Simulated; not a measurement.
## Single-point calculation, with input and output: TiAl (charge −6)

System: TiAl (P4/mmm, 2 atoms in the cell, total charge −6).
Method: DFT, PBEsol, plane waves, PAW, PAW set soft_1, no spin polarisation.

The structure derives from a Materials Project entry. Some settings of this run were made unusual or wrong on purpose. Figures and captions count atoms from 1; the log counts them from 0 in places.

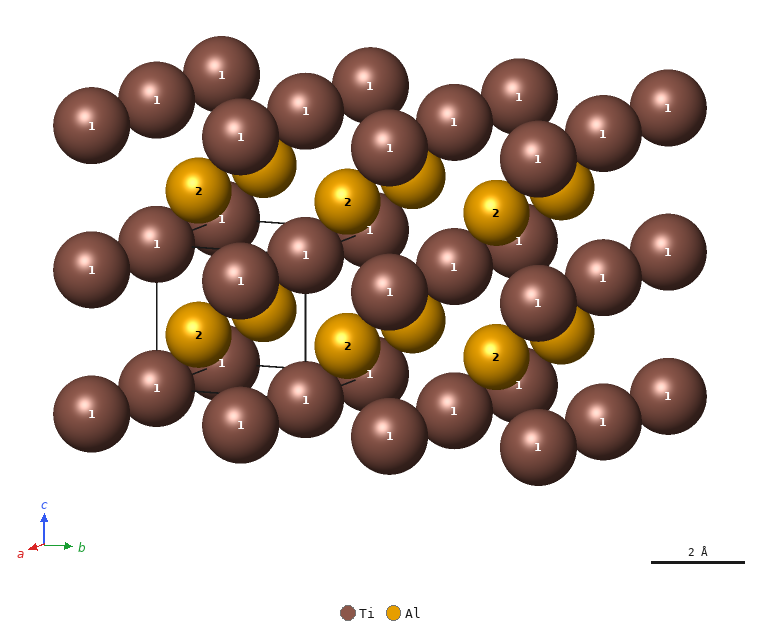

Fig. 1: The input geometry (spheres-only view of the cell of the calculation, repeated 2 × 3 × 2, seen slightly off an axis; atoms are numbered from 1 in the order of the input).

### Input file
```yaml
crystal:
  lattice:
    - [3.5032433677, 0.0, 0.0]
    - [0.0, 3.5032433677, 0.0]
    - [0.0, 0.0, 3.156075106]
  atoms:
    - { symbol: Ti, position: [0.0, 0.0, 0.0] }
    - { symbol: Al, position: [0.5, 0.5, 0.5] }
basis:
  ecutwfc: 520.0
kpoints:
  mp_grid: { grid: [14, 14, 14] }
hamiltonian:
  xc: pbesol
  pseudopotentials: { kind: paw, paw: { folder: soft_1 } }
scf:
  occupations: { method: gaussian, width: 0.15 }
  max_iter: 60
output:
  forces: true
  eigenvalues: true
  stress: true
total_charge: -6
```

Command:
```bash
dft run input.yaml --threads 1 --pin off --max-ram 2048MiB --backend cpu --events-out ev --progress --plain --runs-dir out
```

### Output
```
Warning: [file] the record states the generating functional pbe (its physics header spells it `PBE`), which answers neither for hamiltonian.xc's functional nor for the pbesol family's — results may be inconsistent (PPs are generated against a specific XC)
Warning: [file] the record states the generating functional pbe (its physics header spells it `PBE`), which answers neither for hamiltonian.xc's functional nor for the pbesol family's — results may be inconsistent (PPs are generated against a specific XC)
Engine: dft, aarch64-unknown-linux-gnu
Pseudopotentials: kind: paw
Pseudopotential: Ti, paw, valence charge 12, recommended cutoff 420 eV (normal), [file]
Pseudopotential: Al, paw, valence charge 3, recommended cutoff 420 eV (normal), [file]
Functional definition: PBEsol
  exchange = pbesol_x
  correlation = pbesol_c
Crystal: 2 atoms, lattice volume = 38.734 Å³
Basis set: ecut = 520 eV, 1059 PW (Γ), exchange–correlation on 54×54×48 points (8 copies of the dense FFT grid, shifted against one another)
Bands: 15, of which v1, the nominal top of the filled ones, is band 11 counted from 1 (10 counted from 0)
Symmetry: 16 space group operations
Space group: P4/mmm (ITA 123), of the structure as read, at distance tolerance 3.4e-5 Å
k-points: 288 of 2744
Non-local potential: Ti, projectors of the file, l = 0: 3, l = 1: 2, l = 2: 3, l = 3: 1
Non-local potential: Al, projectors of the file, l = 0: 2, l = 1: 2, l = 2: 1
PAW form: soft (Blöchl's): semilocal exchange-correlation on the pseudo side does not see the compensation charge
PAW frozen core: Ti, regenerated for the run's functional, and the local potential with it (the file was generated under x = pbe(κ = 0.804, μ = 0.2195149727645171), c = pbe(β = 0.06672455060314922))
PAW frozen core: Al, regenerated for the run's functional, and the local potential with it (the file was generated under x = pbe(κ = 0.804, μ = 0.2195149727645171), c = pbe(β = 0.06672455060314922))
PAW one-centre angular grid: Ti, 590 points (default); XC on 64 Gauss nodes
PAW one-centre angular grid: Al, 110 points (default); XC on 64 Gauss nodes
Initial density: superposition of atomic densities (chi_scale 0.1, normalization cell, long waves kept (reshape's long-wave potential 0.00 eV rms))
Initial wavefunctions: pseudopotential atomic-orbital guess
Functional: x = pbesol(κ = 0.804, μ = 0.12345679012345678), c = pbesol(β = 0.046)
SCF iter   1: F=—  HF=-3129.697347 eV  |F-HF|=—  |Δ(HF+E_count)|=         —  Δρ=1.12e0  dr2=6.33e2  ethr=3.10e-3  ⟨swp⟩=6.9  Hψ=31059  notcnv=0
preconditioner: auto → none  [metal: Δε(μ)=0.005 eV  Ē_g=12.886 eV  σ=0.150 eV  W_gap=0.02  n_scr=6 (ndim 8)  ℏωp=27.3 eV  f_vac=0.000  D(μ)=1.83/eV (n_scr^D=18)  sad-step TF]
SCF iter   2: F=—  HF=-3055.827247 eV  |F-HF|=—  |Δ(HF+E_count)|=    7.39e1  Δρ=7.98e-1  dr2=3.28e2  ethr=3.10e-3  ⟨swp⟩=4.0  Hψ=15163  notcnv=0  defer=78
SCF iter   3: F=—  HF=-2951.687780 eV  |F-HF|=—  |Δ(HF+E_count)|=    1.04e2  Δρ=3.25e-1  dr2=6.00e1  ethr=3.10e-3  ⟨swp⟩=8.6  Hψ=26692  notcnv=0  defer=83
SCF iter   4: F=—  HF=-2956.308631 eV  |F-HF|=—  |Δ(HF+E_count)|=    4.62e0  Δρ=5.00e-1  dr2=1.49e2  ethr=3.10e-3  ⟨swp⟩=7.7  Hψ=28118  notcnv=0  defer=53  recentre
SCF iter   5: F=—  HF=-2940.910267 eV  |F-HF|=—  |Δ(HF+E_count)|=    1.54e1  Δρ=2.00e-1  dr2=2.21e1  ethr=3.10e-3  ⟨swp⟩=7.3  Hψ=22816  notcnv=0  defer=65
SCF iter   6: F=—  HF=-2936.365774 eV  |F-HF|=—  |Δ(HF+E_count)|=    4.54e0  Δρ=1.61e-2  dr2=1.29e-1  ethr=3.10e-3  ⟨swp⟩=5.8  Hψ=15256  notcnv=0  defer=38
SCF iter   7: F=—  HF=-2936.378171 eV  |F-HF|=—  |Δ(HF+E_count)|=   1.24e-2  Δρ=1.50e-2  dr2=1.60e-1  ethr=6.13e-4  ⟨swp⟩=2.7  Hψ=11016  notcnv=0  defer=14
SCF iter   8: F=—  HF=-2936.344902 eV  |F-HF|=—  |Δ(HF+E_count)|=   3.33e-2  Δρ=7.21e-3  dr2=3.15e-2  ethr=6.13e-4  ⟨swp⟩=2.0  Hψ=5289  notcnv=0  defer=11
SCF iter   9: F=—  HF=-2936.337264 eV  |F-HF|=—  |Δ(HF+E_count)|=   7.64e-3  Δρ=1.89e-3  dr2=2.46e-3  ethr=1.50e-4  ⟨swp⟩=2.5  Hψ=6097  notcnv=0  defer=12
SCF iter  10: F=—  HF=-2936.336698 eV  |F-HF|=—  |Δ(HF+E_count)|=   5.66e-4  Δρ=2.65e-4  dr2=4.93e-5  ethr=1.17e-5  ⟨swp⟩=2.0  Hψ=5618  notcnv=0  defer=12
SCF iter  11: F=—  HF=-2936.336671 eV  |F-HF|=—  |Δ(HF+E_count)|=   2.70e-5  Δρ=1.90e-5  dr2=2.28e-7  ethr=2.35e-7  ⟨swp⟩=2.4  Hψ=6180  notcnv=0  defer=12
SCF iter  12: F=-2936.336671 eV  HF=-2936.336671 eV  |F-HF|=6.45e-9  |Δ(HF+E_count)|=   4.33e-8  Δρ=4.84e-6  dr2=6.99e-9  ethr=4.76e-10  ⟨swp⟩=8.3  Hψ=28176  notcnv=0
SCF 1 converged in 12 iterations: F = -2936.336671 eV  dr2 = 6.99e-9
  greatest PAW one-centre occupation: 1.000 electrons in one spin orbital (limit 2), on the Ti atom at site 0 (counted from 0), in its partial waves of l = 1
```

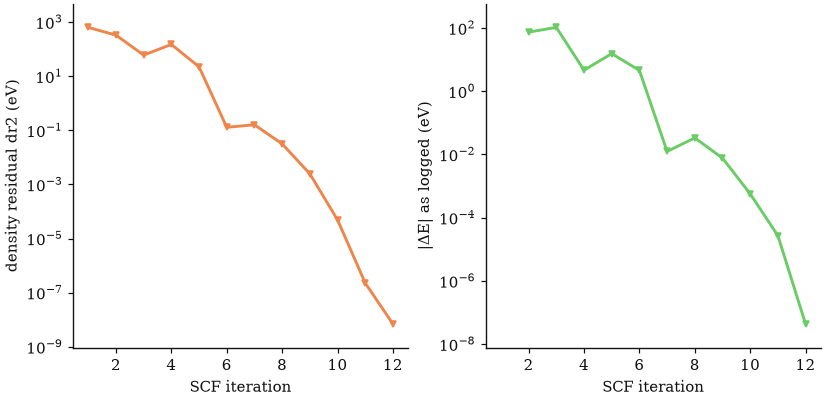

Fig. 2: Convergence of the self-consistent field: density residual dr2 and size of the energy change against the SCF iteration. The residual comes down, with one marked jump up, by a factor of about 2.5, at step 4.

```
SCF converged after 12 iterations
Free energy (F): -2936.336671 eV
Harris-Foulkes:  -2936.336671 eV  (|F-HF|=6.45e-9)
Internal energy: -2936.319646 eV  (E = F + TS)
E sigma→0 (E₀):  -2936.328159 eV
Entropy (-TS):   -0.017025 eV (-8.513 meV/atom)
Fermi energy:    12.548437 eV
--- Per-component energies (eV) ---
  E_band       = -118.828069
  E_kinetic    = 403.226015
  E_local      = -1211.556222  (includes V_loc(G=0)·N_el)
  E_nonlocal   = 97.349763
  E_hartree    = 522.133572
  E_xc         = -212.347154
  E_vxc        = -251.967197  (∫ρ·V_xc dr)
  E_paw        = -1490.641834  (= ΣΔE_a)
  E_vpaw       = -200.143862  (= ΣTr[D̂ρ^β])
  E_aug_tail   = -0.000026  (compensation charges beyond the density's cutoff)
  E_ewald      = -1044.642284
  E_core_change = 0.158524  (= ΣΔE_core)
  E_smearing   = -0.017025  (= −TS)
  E_closure    = 0.000000  (closes the sum)
  E_deformation_potential = -98.974123  (in the stress; not in F)
  Σ components = -2936.336671   (vs F -2936.336671, Δ=0.00e0)
--- Forces (eV/Å), atoms counted from 1 ---
  atom   1  Ti    -0.00000000     0.00000000     0.00000000
  atom   2  Al     0.00000000     0.00000000     0.00000000
  max |Σ_I F_I| component: 6.90e-31 eV/Å
--- Stress (GPa, compression-positive) ---
     -116.041750       0.000000       0.000000
        0.000000    -116.041750       0.000000
        0.000000       0.000000     -99.699721
  P = ⅓ Tr σ = -110.5944 GPa (-1105.944 kbar)
--- Band table (eV; the first three rows and the last of 288) ---
  k-point 0: bands = ["-44.2619", "-20.9633", "-20.9633", "-20.7988", "-1.6568", "7.3559", "7.9885", "9.8578", "9.8578", "11.7784", "12.3739", "12.5760", "12.5760", "15.3585", "16.8696"]
  k-point 1: bands = ["-44.2608", "-20.9620", "-20.9620", "-20.8119", "-1.5740", "7.4169", "7.8723", "9.8113", "9.8113", "11.8048", "12.0945", "12.6286", "12.6286", "15.3928", "16.6851"]
  k-point 2: bands = ["-44.2578", "-20.9583", "-20.9583", "-20.8483", "-1.3273", "7.4349", "7.5974", "9.6829", "9.6829", "11.7397", "11.8801", "12.7890", "12.7890", "15.4908", "16.1636"]
  k-point 287: bands = ["-44.2282", "-21.0262", "-21.0206", "-21.0206", "4.9669", "5.2313", "5.2313", "6.4274", "9.5588", "9.5588", "10.1531", "13.3142", "13.6175", "15.2948", "15.9556"]
```

### What the run reported

```csv
quantity,value
outcome,converged
space group (tolerance 0.01 Å),P4/mmm (123)
electrons treated,21
free energy,−2936.3367 eV
Fermi energy,12.548 eV
gap on the k-point mesh,none (metallic)
pressure,−110.59 GPa
largest force (length of the vector),under 0.001 eV/Å
hardware,"1 thread of Arm Neoverse V1, 24 GiB of memory available, shared host"
wall time,26 s
peak memory,0.45 GiB
```

### Diagnosis

The input was spoiled on purpose: a charge that the system can't hold (`total_charge`). The cell cannot bind or give up so many electrons; the background charge dominates. The run converged all the same; its numbers are those of the faulty input and shouldn't be used. Warnings of the run: the PAW datasets were made with another functional.
